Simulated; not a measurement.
# BeBi2C2: what a guessed cell relaxes into, part 2 of 3

Aim: relax a trial structure of BeBi2C2 and see where it ends.

DFT PBE, scalar-relativistic, plane waves, PAW.

### Step 3. Coarse relaxation

input.yaml

```yaml
crystal:
  lattice:
    - [4.98252074, 0.0, 0.0]
    - [-2.49126037, 4.31498953, 0.0]
    - [0.0, 0.0, 4.61774979]
  atoms:
    - { symbol: Be, position: [0.0, 0.0, 0.0] }
    - { symbol: Bi, position: [0.33333333, 0.66666667, 0.27340299] }
    - { symbol: Bi, position: [0.66666667, 0.33333333, 0.72659701] }
    - { symbol: C, position: [0.0, 0.0, 0.61968797] }
    - { symbol: C, position: [0.0, 0.0, 0.38031203] }
basis:
  ecutwfc: 420
kpoints:
  mp_grid: { grid: [6, 6, 4] }
hamiltonian:
  xc: pbe
scf:
  occupations: { method: gaussian, width: 0.1 }
  lower_state_search: "off"
output:
  forces: true
  stress: true
  eigenvalues: true
relax:
  adjacent_minimum: "off"
  f_tol: 0.04
  max_steps: 70
  cell: { stress_tol: 0.4 }
```

The run is started by

```
> dft run input.yaml --threads 1 --pin off --max-ram 2560MiB --backend cpu --events-out ev --progress --plain --runs-dir out
```

The program printed:

```text
Warning: RAYON_NUM_THREADS=1 ignored (pool sized by the plan → 1); use --threads N
Engine: dft, aarch64-unknown-linux-gnu
Pseudopotentials: kind: paw
Pseudopotential: Be, paw, valence charge 2, recommended cutoff 420 eV (normal), Be.paw
Pseudopotential: Bi, paw, valence charge 15, recommended cutoff 420 eV (normal), Bi.paw
Pseudopotential: C, paw, valence charge 4, recommended cutoff 420 eV (normal), C.paw
Functional definition: PBE
  parameter kappa = 0.804
  parameter beta = 0.06672455060314922
  exchange = pbe_x(kappa = kappa, mu = beta*pi^2/3)
  correlation = pbe_c(beta = beta)
Crystal: 5 atoms, lattice volume = 99.279 Å³
Basis set: ecut = 420 eV, 1941 PW (Γ), exchange–correlation on 72×72×64 points (8 copies of the dense FFT grid, shifted against one another)
Bands: 25, of which v1, the nominal top of the filled ones, is band 20 counted from 1 (19 counted from 0)
Symmetry: 12 space group operations
Space group: P-3m1 (ITA 164), of the structure as read, at distance tolerance 4.6e-5 Å
k-points: 24 of 144
Non-local potential: Be, projectors of the file, l = 0: 2, l = 1: 2, l = 2: 1
Non-local potential: Bi, projectors of the file, l = 0: 2, l = 1: 2, l = 2: 2, l = 3: 2
Non-local potential: C, projectors of the file, l = 0: 2, l = 1: 2, l = 2: 1
PAW form: soft (Blöchl's): semilocal exchange-correlation on the pseudo side does not see the compensation charge
PAW one-centre angular grid: Be, 110 points (default); XC on 64 Gauss nodes
PAW one-centre angular grid: Bi, 590 points (default); XC on 64 Gauss nodes
PAW one-centre angular grid: C, 110 points (default); XC on 64 Gauss nodes
Initial density: superposition of atomic densities (neutral atoms: chi_scale 0, normalization atom), corrected by the library's trained network
Initial wavefunctions: pseudopotential atomic-orbital guess
Functional: x = pbe(κ = 0.804, μ = 0.2195149727645171), c = pbe(β = 0.06672455060314922)
SCF iter   1: F=—  HF=-25382.315541 eV  |F-HF|=—  |Δ(HF+E_count)|=         —  Δρ=5.50e-3  dr2=4.93e-2  ethr=1.77e-3  ⟨swp⟩=6.5  Hψ=2913  notcnv=0
preconditioner: auto → Resta (q_TF=auto, 2.345 Å⁻¹)  ε∞=2.9  [insulator: Δε(μ)=0.107 eV  Ē_g=17.037 eV  σ=0.100 eV  W_gap=0.54  n_scr=20 (ndim 8)  ℏωp=23.6 eV  f_vac=0.000  D(μ)=2.15/eV (n_scr^D=8)  ε∞_Penn≈2.9]
SCF iter   2: F=—  HF=-25382.309391 eV  |F-HF|=—  |Δ(HF+E_count)|=   6.15e-3  Δρ=2.91e-3  dr2=1.59e-2  ethr=1.23e-4  ⟨swp⟩=1.5  Hψ=828  notcnv=0
SCF iter   3: F=—  HF=-25382.308372 eV  |F-HF|=—  |Δ(HF+E_count)|=   1.02e-3  Δρ=6.22e-4  dr2=9.63e-4  ethr=3.97e-5  ⟨swp⟩=2.0  Hψ=756  notcnv=0  defer=1
SCF iter   4: F=—  HF=-25382.308066 eV  |F-HF|=—  |Δ(HF+E_count)|=   3.06e-4  Δρ=2.44e-4  dr2=1.10e-4  ethr=2.41e-6  ⟨swp⟩=2.3  Hψ=893  notcnv=0  defer=1
SCF iter   5: F=—  HF=-25382.308062 eV  |F-HF|=—  |Δ(HF+E_count)|=   3.46e-6  Δρ=9.32e-5  dr2=2.00e-5  ethr=2.74e-7  ⟨swp⟩=2.6  Hψ=1102  notcnv=0  defer=1
SCF iter   6: F=—  HF=-25382.308115 eV  |F-HF|=—  |Δ(HF+E_count)|=   5.25e-5  Δρ=3.14e-5  dr2=2.69e-6  ethr=5.00e-8  ⟨swp⟩=2.1  Hψ=795  notcnv=0  defer=2
SCF iter   7: F=—  HF=-25382.308114 eV  |F-HF|=—  |Δ(HF+E_count)|=   8.05e-7  Δρ=7.86e-6  dr2=1.40e-7  ethr=6.73e-9  ⟨swp⟩=2.0  Hψ=752  notcnv=0  defer=2
SCF iter   8: F=-25382.308114 eV  HF=-25382.308114 eV  |F-HF|=2.03e-9  |Δ(HF+E_count)|=   4.32e-8  Δρ=1.05e-6  dr2=2.93e-9  ethr=2.50e-10  ⟨swp⟩=8.5  Hψ=2810  notcnv=0
SCF 1 converged in 8 iterations: F = -25382.308114 eV  dr2 = 2.93e-9
relax step   1: F+E_penalty+E_count = -25382.30811378 eV  Δ(F+E_penalty+E_count) = +0.000e0 eV  max|allowed force component| = 2.034e1 eV/Å  Δτ_max = 0.0000 Å  P = +8.574 GPa  Ω = 99.279 Å³  (8 SCF iters, dr2 threshold 1.00e-7 eV, accepted)
Crystal: 5 atoms, lattice volume = 99.822 Å³
Initial density: handed on by an earlier stage of this run
Initial wavefunctions: those handed on with the density
iter 1 solved again at ethr=2.67e-3 eV; its pass at ethr=3.10e-3 eV (dr2=1.07e0 eV) is discarded
SCF iter   1: F=—  HF=-25384.474857 eV  |F-HF|=—  |Δ(HF+E_count)|=         —  Δρ=2.92e-2  dr2=1.07e0  ethr=2.67e-3  ⟨swp⟩=1.0  Hψ=3697  notcnv=0
preconditioner: auto → Kerker (q_TF=auto, 2.343 Å⁻¹)  [metal: Δε(μ)=0.040 eV  Ē_g=16.838 eV  σ=0.100 eV  W_gap=0.22  n_scr=20 (ndim 8)  ℏωp=23.5 eV  f_vac=0.000  D(μ)=2.18/eV (n_scr^D=8)]
SCF iter   2: F=—  HF=-25384.221002 eV  |F-HF|=—  |Δ(HF+E_count)|=   2.54e-1  Δρ=1.22e-2  dr2=1.54e-1  ethr=2.67e-3  ⟨swp⟩=2.0  Hψ=925  notcnv=0
SCF iter   3: F=—  HF=-25384.173287 eV  |F-HF|=—  |Δ(HF+E_count)|=   4.77e-2  Δρ=2.26e-3  dr2=6.61e-3  ethr=3.84e-4  ⟨swp⟩=2.0  Hψ=1095  notcnv=0  defer=14
SCF iter   4: F=—  HF=-25384.171745 eV  |F-HF|=—  |Δ(HF+E_count)|=   1.54e-3  Δρ=4.47e-4  dr2=4.50e-4  ethr=1.65e-5  ⟨swp⟩=2.0  Hψ=836  notcnv=0  defer=14
SCF iter   5: F=—  HF=-25384.171814 eV  |F-HF|=—  |Δ(HF+E_count)|=   6.92e-5  Δρ=9.84e-5  dr2=2.24e-5  ethr=1.13e-6  ⟨swp⟩=2.0  Hψ=749  notcnv=0  defer=14
SCF iter   6: F=—  HF=-25384.171813 eV  |F-HF|=—  |Δ(HF+E_count)|=   1.16e-6  Δρ=3.27e-5  dr2=2.20e-6  ethr=5.60e-8  ⟨swp⟩=2.1  Hψ=811  notcnv=0  defer=14
SCF iter   7: F=-25384.171813 eV  HF=-25384.171813 eV  |F-HF|=6.37e-9  |Δ(HF+E_count)|=   6.49e-8  Δρ=8.91e-6  dr2=1.29e-7  ethr=1.25e-9  ⟨swp⟩=9.5  Hψ=3137  notcnv=0
SCF 2 converged in 7 iterations: F = -25384.171813 eV  dr2 = 1.29e-7
relax step   2: F+E_penalty+E_count = -25384.17181316 eV  Δ(F+E_penalty+E_count) = -1.864e0 eV  max|allowed force component| = 2.292e0 eV/Å  Δτ_max = 0.1964 Å  P = -0.593 GPa  Ω = 99.822 Å³  energy of the carried Pulay correction = -4.750e-4 eV  (7 SCF iters, dr2 threshold 5.00e-7 eV, accepted)
Crystal: 5 atoms, lattice volume = 97.502 Å³
Basis set: ecut = 420 eV, 1917 PW (Γ), exchange–correlation on 72×72×64 points (8 copies of the dense FFT grid, shifted against one another)
iter 1 solved again at ethr=5.89e-5 eV; its pass at ethr=3.10e-3 eV (dr2=2.36e-2 eV) is discarded
SCF iter   1: F=—  HF=-25384.422973 eV  |F-HF|=—  |Δ(HF+E_count)|=         —  Δρ=5.33e-3  dr2=2.36e-2  ethr=5.89e-5  ⟨swp⟩=1.9  Hψ=3491  notcnv=0
preconditioner: auto → Kerker (q_TF=auto, 2.352 Å⁻¹)  [metal: Δε(μ)=0.055 eV  Ē_g=16.999 eV  σ=0.100 eV  W_gap=0.30  n_scr=20 (ndim 8)  ℏωp=23.8 eV  f_vac=0.000  D(μ)=2.09/eV (n_scr^D=8)]
SCF iter   2: F=—  HF=-25384.419496 eV  |F-HF|=—  |Δ(HF+E_count)|=   3.48e-3  Δρ=3.08e-3  dr2=9.58e-3  ethr=5.89e-5  ⟨swp⟩=1.0  Hψ=600  notcnv=0
SCF iter   3: F=—  HF=-25384.417474 eV  |F-HF|=—  |Δ(HF+E_count)|=   2.02e-3  Δρ=4.90e-4  dr2=3.83e-4  ethr=2.40e-5  ⟨swp⟩=2.0  Hψ=771  notcnv=0
SCF iter   4: F=—  HF=-25384.417570 eV  |F-HF|=—  |Δ(HF+E_count)|=   9.60e-5  Δρ=1.81e-4  dr2=5.39e-5  ethr=9.57e-7  ⟨swp⟩=2.5  Hψ=923  notcnv=0
SCF iter   5: F=—  HF=-25384.417585 eV  |F-HF|=—  |Δ(HF+E_count)|=   1.58e-5  Δρ=5.36e-5  dr2=4.30e-6  ethr=1.35e-7  ⟨swp⟩=2.2  Hψ=749  notcnv=0
SCF iter   6: F=-25384.417588 eV  HF=-25384.417588 eV  |F-HF|=1.03e-7  |Δ(HF+E_count)|=   2.75e-6  Δρ=1.27e-5  dr2=2.09e-7  ethr=1.25e-9  ⟨swp⟩=7.4  Hψ=3080  notcnv=0
SCF 3 converged in 6 iterations: F = -25384.417588 eV  dr2 = 2.09e-7
relax step   3: F+E_penalty+E_count = -25384.41758826 eV  Δ(F+E_penalty+E_count) = -2.458e-1 eV  max|allowed force component| = 1.312e-1 eV/Å  Δτ_max = 0.1938 Å  P = +1.214 GPa  Ω = 97.502 Å³  energy of the carried Pulay correction = +1.575e-3 eV  (6 SCF iters, dr2 threshold 5.00e-7 eV, accepted)
Crystal: 5 atoms, lattice volume = 99.909 Å³
iter 1 solved again at ethr=3.37e-5 eV; its pass at ethr=3.10e-3 eV (dr2=1.35e-2 eV) is discarded
SCF iter   1: F=—  HF=-25384.432955 eV  |F-HF|=—  |Δ(HF+E_count)|=         —  Δρ=2.49e-3  dr2=1.37e-2  ethr=3.37e-5  ⟨swp⟩=1.5  Hψ=3362  notcnv=0
preconditioner: auto → Kerker (q_TF=auto, 2.342 Å⁻¹)  [metal: Δε(μ)=0.058 eV  Ē_g=16.946 eV  σ=0.100 eV  W_gap=0.31  n_scr=20 (ndim 8)  ℏωp=23.5 eV  f_vac=0.000  D(μ)=2.48/eV (n_scr^D=20)]
SCF iter   2: F=—  HF=-25384.430321 eV  |F-HF|=—  |Δ(HF+E_count)|=   2.63e-3  Δρ=1.31e-3  dr2=4.07e-3  ethr=3.37e-5  ⟨swp⟩=1.2  Hψ=605  notcnv=0
SCF iter   3: F=—  HF=-25384.429267 eV  |F-HF|=—  |Δ(HF+E_count)|=   1.05e-3  Δρ=3.35e-4  dr2=2.83e-4  ethr=1.02e-5  ⟨swp⟩=2.0  Hψ=762  notcnv=0
SCF iter   4: F=—  HF=-25384.429327 eV  |F-HF|=—  |Δ(HF+E_count)|=   6.01e-5  Δρ=8.38e-5  dr2=1.39e-5  ethr=7.06e-7  ⟨swp⟩=2.0  Hψ=771  notcnv=0
SCF iter   5: F=—  HF=-25384.429330 eV  |F-HF|=—  |Δ(HF+E_count)|=   3.03e-6  Δρ=2.26e-5  dr2=1.23e-6  ethr=3.47e-8  ⟨swp⟩=2.0  Hψ=841  notcnv=0
SCF iter   6: F=-25384.429331 eV  HF=-25384.429331 eV  |F-HF|=1.40e-8  |Δ(HF+E_count)|=   1.31e-7  Δρ=6.36e-6  dr2=6.90e-8  ethr=1.25e-9  ⟨swp⟩=6.4  Hψ=2813  notcnv=0
SCF 4 converged in 6 iterations: F = -25384.429331 eV  dr2 = 6.90e-8
relax step   4: F+E_penalty+E_count = -25384.42933057 eV  Δ(F+E_penalty+E_count) = -1.174e-2 eV  max|allowed force component| = 1.869e-1 eV/Å  Δτ_max = 0.0504 Å  P = +0.344 GPa  Ω = 99.909 Å³  energy of the carried Pulay correction = -5.509e-4 eV  (6 SCF iters, dr2 threshold 5.00e-7 eV, accepted)
Crystal: 5 atoms, lattice volume = 100.855 Å³
Basis set: ecut = 420 eV, 2013 PW (Γ), exchange–correlation on 72×72×64 points (8 copies of the dense FFT grid, shifted against one another)
iter 1 solved again at ethr=4.13e-6 eV; its pass at ethr=3.10e-3 eV (dr2=1.65e-3 eV) is discarded
SCF iter   1: F=—  HF=-25384.430038 eV  |F-HF|=—  |Δ(HF+E_count)|=         —  Δρ=7.70e-4  dr2=1.65e-3  ethr=4.13e-6  ⟨swp⟩=2.0  Hψ=3155  notcnv=0
preconditioner: auto → Kerker (q_TF=auto, 2.339 Å⁻¹)  [metal: Δε(μ)=0.076 eV  Ē_g=16.911 eV  σ=0.100 eV  W_gap=0.37  n_scr=20 (ndim 8)  ℏωp=23.4 eV  f_vac=0.000  D(μ)=2.35/eV (n_scr^D=20)]
SCF iter   2: F=—  HF=-25384.429699 eV  |F-HF|=—  |Δ(HF+E_count)|=   3.40e-4  Δρ=4.21e-4  dr2=5.50e-4  ethr=4.13e-6  ⟨swp⟩=1.1  Hψ=602  notcnv=0
SCF iter   3: F=—  HF=-25384.429534 eV  |F-HF|=—  |Δ(HF+E_count)|=   1.64e-4  Δρ=9.16e-5  dr2=2.29e-5  ethr=1.37e-6  ⟨swp⟩=2.0  Hψ=763  notcnv=0
SCF iter   4: F=—  HF=-25384.429598 eV  |F-HF|=—  |Δ(HF+E_count)|=   6.35e-5  Δρ=3.20e-5  dr2=2.02e-6  ethr=5.72e-8  ⟨swp⟩=2.0  Hψ=771  notcnv=0
SCF iter   5: F=-25384.429598 eV  HF=-25384.429598 eV  |F-HF|=8.88e-9  |Δ(HF+E_count)|=   5.59e-7  Δρ=8.80e-6  dr2=1.64e-7  ethr=1.25e-9  ⟨swp⟩=6.5  Hψ=2871  notcnv=0
SCF 5 converged in 5 iterations: F = -25384.429598 eV  dr2 = 1.64e-7
relax step   5: F+E_penalty+E_count = -25384.42959841 eV  Δ(F+E_penalty+E_count) = -2.678e-4 eV  max|allowed force component| = 9.096e-2 eV/Å  Δτ_max = 0.0017 Å  P = -0.101 GPa  Ω = 100.855 Å³  energy of the carried Pulay correction = -1.373e-3 eV  (5 SCF iters, dr2 threshold 5.00e-7 eV, accepted)
Crystal: 5 atoms, lattice volume = 100.865 Å³
iter 1 solved again at ethr=1.07e-6 eV; its pass at ethr=3.10e-3 eV (dr2=4.28e-4 eV) is discarded
SCF iter   1: F=—  HF=-25384.429755 eV  |F-HF|=—  |Δ(HF+E_count)|=         —  Δρ=5.48e-4  dr2=4.56e-4  ethr=1.07e-6  ⟨swp⟩=2.1  Hψ=2919  notcnv=0
preconditioner: auto → Kerker (q_TF=auto, 2.339 Å⁻¹)  [metal: Δε(μ)=0.068 eV  Ē_g=16.914 eV  σ=0.100 eV  W_gap=0.35  n_scr=20 (ndim 8)  ℏωp=23.4 eV  f_vac=0.000  D(μ)=2.32/eV (n_scr^D=20)]
SCF iter   2: F=—  HF=-25384.429732 eV  |F-HF|=—  |Δ(HF+E_count)|=   2.31e-5  Δρ=2.18e-4  dr2=6.31e-5  ethr=1.07e-6  ⟨swp⟩=2.0  Hψ=719  notcnv=0
SCF iter   3: F=—  HF=-25384.429715 eV  |F-HF|=—  |Δ(HF+E_count)|=   1.69e-5  Δρ=4.94e-5  dr2=2.79e-6  ethr=1.58e-7  ⟨swp⟩=2.0  Hψ=825  notcnv=0
SCF iter   4: F=-25384.429714 eV  HF=-25384.429714 eV  |F-HF|=4.03e-8  |Δ(HF+E_count)|=   4.46e-7  Δρ=1.02e-5  dr2=2.05e-7  ethr=1.25e-9  ⟨swp⟩=7.1  Hψ=2942  notcnv=0
SCF 6 converged in 4 iterations: F = -25384.429714 eV  dr2 = 2.05e-7
relax step   6: F+E_penalty+E_count = -25384.42971410 eV  Δ(F+E_penalty+E_count) = -1.157e-4 eV  max|allowed force component| = 6.869e-2 eV/Å  Δτ_max = 0.0055 Å  P = +0.073 GPa  Ω = 100.865 Å³  energy of the carried Pulay correction = -1.381e-3 eV  (4 SCF iters, dr2 threshold 5.00e-7 eV, accepted)
Crystal: 5 atoms, lattice volume = 100.864 Å³
iter 1 solved again at ethr=1.81e-7 eV; its pass at ethr=3.10e-3 eV (dr2=7.23e-5 eV) is discarded
SCF iter   1: F=—  HF=-25384.429734 eV  |F-HF|=—  |Δ(HF+E_count)|=         —  Δρ=2.37e-4  dr2=7.84e-5  ethr=1.81e-7  ⟨swp⟩=2.8  Hψ=3095  notcnv=0
preconditioner: auto → Kerker (q_TF=auto, 2.339 Å⁻¹)  [metal: Δε(μ)=0.065 eV  Ē_g=16.912 eV  σ=0.100 eV  W_gap=0.33  n_scr=20 (ndim 8)  ℏωp=23.4 eV  f_vac=0.000  D(μ)=2.35/eV (n_scr^D=20)]
SCF iter   2: F=—  HF=-25384.429794 eV  |F-HF|=—  |Δ(HF+E_count)|=   6.07e-5  Δρ=9.09e-5  dr2=8.66e-6  ethr=1.81e-7  ⟨swp⟩=2.0  Hψ=829  notcnv=0
SCF iter   3: F=—  HF=-25384.429792 eV  |F-HF|=—  |Δ(HF+E_count)|=   2.52e-6  Δρ=2.12e-5  dr2=3.21e-7  ethr=2.16e-8  ⟨swp⟩=2.0  Hψ=829  notcnv=0
SCF iter   4: F=-25384.429792 eV  HF=-25384.429792 eV  |F-HF|=1.67e-9  |Δ(HF+E_count)|=   5.36e-8  Δρ=3.59e-6  dr2=2.46e-8  ethr=7.37e-10  ⟨swp⟩=5.6  Hψ=2263  notcnv=0
SCF 7 converged in 4 iterations: F = -25384.429792 eV  dr2 = 2.46e-8
relax step   7: F+E_penalty+E_count = -25384.42979185 eV  Δ(F+E_penalty+E_count) = -7.774e-5 eV  max|allowed force component| = 9.346e-3 eV/Å  Δτ_max = 0.0003 Å  P = +0.003 GPa  Ω = 100.864 Å³  energy of the carried Pulay correction = -1.381e-3 eV  (4 SCF iters, dr2 threshold 2.95e-7 eV, accepted)
Initial wavefunctions: pseudopotential atomic-orbital guess (no wavefunctions were taken with the density)
iter 1 solved again at ethr=1.83e-6 eV; its pass at ethr=3.10e-3 eV (dr2=7.31e-4 eV) is discarded
SCF iter   1: F=—  HF=-25384.431094 eV  |F-HF|=—  |Δ(HF+E_count)|=         —  Δρ=1.10e-4  dr2=8.00e-7  ethr=1.83e-6  ⟨swp⟩=3.0  Hψ=4346  notcnv=0
eigensolver tolerance schedule: the retry pair's looser diagonalisation over-reported the residual by 912.42 of it (diagonalisation noise at 1.17 of the residual, at the tolerance the schedule requests for it); recorded, not acted on — ethr = c·dr2/N_el stays at c = 1.0e-1
SCF iter   2: F=—  HF=-25384.431203 eV  |F-HF|=—  |Δ(HF+E_count)|=   1.09e-4  Δρ=5.62e-5  dr2=1.71e-7  ethr=2.00e-9  ⟨swp⟩=3.3  Hψ=1289  notcnv=0
SCF iter   3: F=—  HF=-25384.431231 eV  |F-HF|=—  |Δ(HF+E_count)|=   2.74e-5  Δρ=8.71e-6  dr2=9.43e-9  ethr=4.28e-10  ⟨swp⟩=2.0  Hψ=843  notcnv=0
SCF iter   4: F=-25384.431231 eV  HF=-25384.431231 eV  |F-HF|=3.14e-9  |Δ(HF+E_count)|=   5.36e-7  Δρ=1.00e-6  dr2=1.32e-9  ethr=8.00e-12  ⟨swp⟩=6.8  Hψ=2909  notcnv=0
SCF 8 converged in 4 iterations: F = -25384.431231 eV  dr2 = 1.32e-9
relax step   8: F+E_penalty+E_count = -25384.43123124 eV  Δ(F+E_penalty+E_count) = -1.439e-3 eV  max|allowed force component| = 9.759e-3 eV/Å  Δτ_max = 0.0000 Å  P = +0.005 GPa  Ω = 100.864 Å³  stress off target by 2.98e-2 GPa  SCF on the basis re-selected at this cell (its energy is not comparable with the rows above)  (4 SCF iters)
basis re-selected at this cell: Δ(F+E_penalty+E_count) = -1.439e-3 eV, ΔP = +0.001 GPa vs the last step (what re-selecting the basis moved, of the pressure what is left beyond the Pulay correction that the steps carried, after the strain that the cell walked since its last selection, with what the two solves' SCF thresholds leave and, on support functions, any second-order correction that the steps lacked; it is no measure of the basis error at this ecutwfc). This SCF's stress stands 2.98e-2 GPa from its target on what of the cell is left free (relax.cell.stress_tol is 4.00e-1 GPa) and its largest allowed force component is 9.76e-3 eV/Å (relax.f_tol is 4.00e-2 eV/Å): within both
SCF converged after 4 iterations
Free energy (F): -25384.431231 eV
Harris-Foulkes:  -25384.431231 eV  (|F-HF|=3.14e-9)
Internal energy: -25384.419470 eV  (E = F + TS)
E sigma→0 (E₀):  -25384.425350 eV
Entropy (-TS):   -0.011762 eV (-2.352 meV/atom)
Fermi energy:    7.891656 eV
--- Per-component energies (eV) ---
  E_band       = -243.263510
  E_kinetic    = 795.593295
  E_local      = -3377.049801  (includes V_loc(G=0)·N_el)
  E_nonlocal   = 1181.357499
  E_hartree    = 1083.221262
  E_xc         = -415.190190
  E_vxc        = -423.687505  (∫ρ·V_xc dr)
  E_paw        = -21583.472400  (= ΣΔE_a)
  E_vpaw       = -585.918452  (= ΣTr[D̂ρ^β])
  E_aug_tail   = -0.000869  (compensation charges beyond the density's cutoff)
  E_ewald      = -3068.878265
  E_smearing   = -0.011762  (= −TS)
  E_closure    = 0.000000  (closes the sum)
  Σ components = -25384.431231   (vs F -25384.431231, Δ=0.00e0)
--- Forces (eV/Å), atoms counted from 1 ---
  atom   1  Be     0.00000000     0.00000000     0.00000000
  atom   2  Bi     0.00000000    -0.00000000     0.00048512
  atom   3  Bi     0.00000000     0.00000000    -0.00048512
  atom   4  C     -0.00000000     0.00000000    -0.00975918
  atom   5  C     -0.00000000    -0.00000000     0.00975918
  max |Σ_I F_I| component: 1.85e-17 eV/Å
--- Stress (GPa, compression-positive) ---
       -0.007927      -0.000000      -0.000000
       -0.000000      -0.007927       0.000000
       -0.000000       0.000000       0.029803
  P = ⅓ Tr σ = 0.0046 GPa (0.046 kbar)
--- Band table (eV; the first three rows and the last of 24) ---
  k-point 0: bands = ["-14.5620", "-14.5620", "-14.5230", "-14.5230", "-14.4809", "-14.4507", "-14.4507", "-14.4293", "-14.3829", "-14.3829", "-6.1454", "-3.2951", "-0.9667", "1.6802", "3.5464", "4.1566", "4.1566", "6.4678", "6.4678", "7.5272", "10.0207", "10.0612", "10.0612", "11.5703", "11.5703"]
  k-point 1: bands = ["-14.5644", "-14.5644", "-14.5282", "-14.5282", "-14.4757", "-14.4442", "-14.4442", "-14.4281", "-14.3831", "-14.3831", "-6.0289", "-3.4782", "-0.9421", "1.6916", "3.6923", "4.4349", "4.4349", "6.6783", "6.6783", "7.1383", "8.4625", "8.4625", "9.2691", "11.9905", "11.9905"]
  k-point 2: bands = ["-14.5666", "-14.5666", "-14.5332", "-14.5332", "-14.4703", "-14.4380", "-14.4380", "-14.4272", "-14.3836", "-14.3836", "-5.8947", "-3.6789", "-0.9111", "1.6994", "3.8025", "4.8381", "4.8381", "6.8324", "6.8324", "7.2054", "7.5127", "7.5127", "8.1629", "11.2624", "11.2624"]
  k-point 23: bands = ["-14.5675", "-14.4968", "-14.4968", "-14.4871", "-14.4848", "-14.4848", "-14.4728", "-14.4261", "-14.4261", "-14.3953", "-5.7543", "-2.2298", "-2.2298", "0.1587", "3.5023", "3.7190", "3.7190", "7.0734", "7.0734", "7.4186", "9.1881", "9.1881", "10.2997", "13.0947", "13.0947"]
--- Relaxed structure (7 steps of the walk, 7 accepted, 1 SCFs on fresh bases) ---
  F+E_penalty+E_count = -25384.43123124 eV   max|allowed force component| = 9.759e-3 eV/Å   (the final SCF, on the basis selected at the relaxed cell)
  cell:  # Å, volume = 100.8643 Å³
    - [5.028183284265352, -4.5743518991253484e-33, 3.7392862947122956e-18]
    - [-2.514091642132676, 4.354534459058066, -1.8696431473561486e-18]
    - [3.4655326921143925e-18, -4.353502397554905e-33, 4.606644946551194]
  atoms:
    - { symbol: Be, position: [-8.22857807552437e-37, 8.85463131667677e-35, 3.014705544432254e-18] }
    - { symbol: Bi, position: [0.3333333333333332, 0.6666666666666664, 0.17646854285135258] }
    - { symbol: Bi, position: [0.6666666666666666, 0.3333333333333332, 0.8235314571486475] }
    - { symbol: C, position: [1.827167915197787e-18, -8.440841772342692e-35, 0.6374456795514121] }
    - { symbol: C, position: [-1.8271679151977867e-18, 4.846684387539878e-34, 0.36255432044858793] }
```

Run time: 30 s. Hardware: 1 thread of Arm Neoverse V1, shared host; peak memory 0.38 GiB.

Step by step:

```
step  energy from step 1 (eV/cell)  largest force component (eV/Å)  pressure (GPa)  volume (Å³)
   1                        0.0000                         20.3403            8.57        99.28
   2                       -1.8637                          2.2920           -0.59        99.82
   3                       -2.1095                          0.1312            1.21        97.50
   4                       -2.1212                          0.1869            0.34        99.91
   5                       -2.1215                          0.0910           -0.10       100.86
   6                       -2.1216                          0.0687            0.07       100.86
   7                       -2.1217                          0.0093            0.00       100.86
   8                       -2.1231                          0.0098            0.00       100.86
```

Step 1 is the start. Step 8 repeats the geometry before it on a plane-wave basis chosen anew for that cell, so its energy need not be comparable with the rows above.

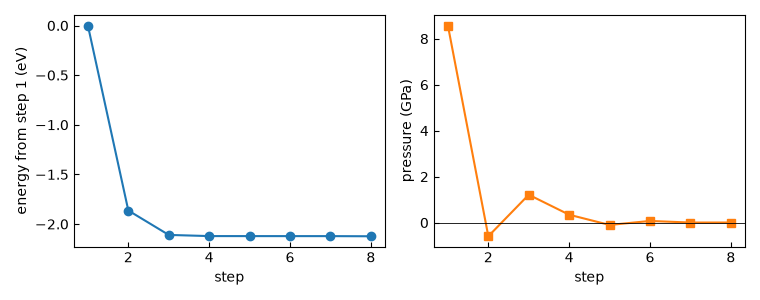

Energy and pressure along the relaxation.

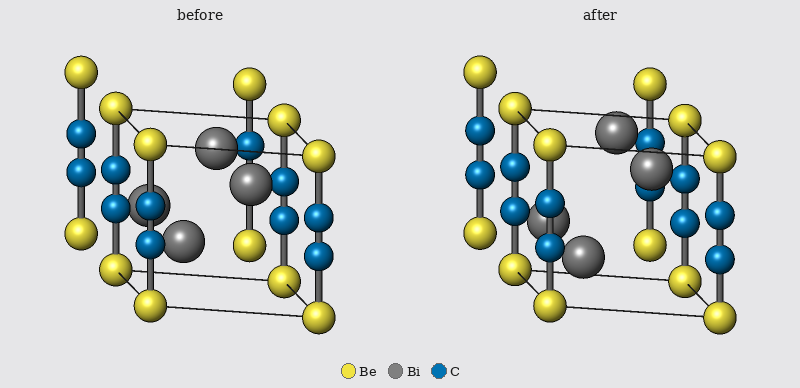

Before and after, at one scale.

|  | before | after | change |
| --- | --- | --- | --- |
| a (Å) | 4.983 | 5.028 | +0.9 % |
| b (Å) | 4.983 | 5.028 | +0.9 % |
| c (Å) | 4.618 | 4.607 | -0.2 % |
| volume (Å³/atom) | 19.86 | 20.17 | +1.6 % |
| shortest distance (Å) | 1.105 | 1.266 | +14.6 % |
| space group (0.01 Å) | P-3m1 | P-3m1 | same |

The run keeps the 12 symmetry operations of the start, so it could not have lowered the symmetry.

(Continued in part 3 of 3.)
